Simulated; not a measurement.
# The band structure of BaAlGeH by LDA and PBEsol

BaAlGeH in the trigonal space group P3m1; a = 4.329 Å and c = 5.092 Å. The same cell and path were run with LDA and PBEsol. Each set has its zero at its own valence-band top.

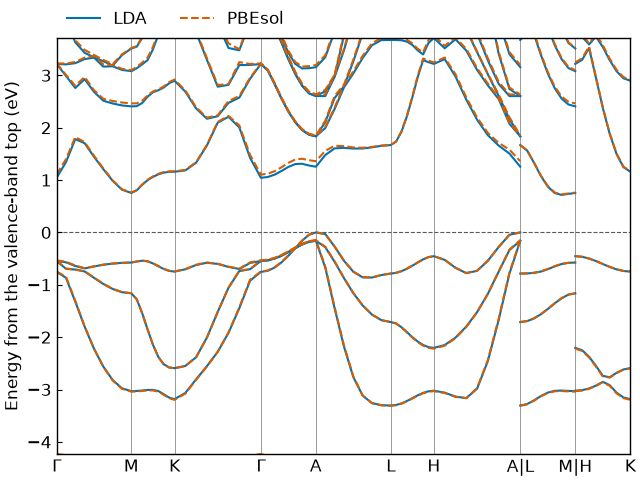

| functional | gap on the path (eV) | smallest vertical gap (eV) | valence top | conduction bottom |
| --- | --- | --- | --- | --- |
| LDA | 0.72 | 1.26 | A | between M and L (about 25 % of the way from M) |
| PBEsol | 0.73 | 1.32 | A | between M and L (about 25 % of the way from M) |

The gaps agree to within 0.01 eV. Both band edges stay at the same points. Spin–orbit coupling isn't included.

Unless a measurement is named, the values are calculated.

Wall times of the underlying runs (BaAlGeH, 4 atoms, k-mesh 9×9×6, cutoff 420 eV), all on 2 threads of AMD EPYC 9R45 (Zen 5), shared host:

| run | level | dense mesh | wall time |
| --- | --- | --- | --- |
| cell relaxation | PBEsol | – | 9.6 s |
| SCF, dense-mesh levels and bands, from a saved state | PBEsol | 18×18×12 | 11 s |
| SCF | LDA | – | 2 s |
| SCF, dense-mesh levels and bands, from a saved state | LDA | 18×18×12 | 11 s |
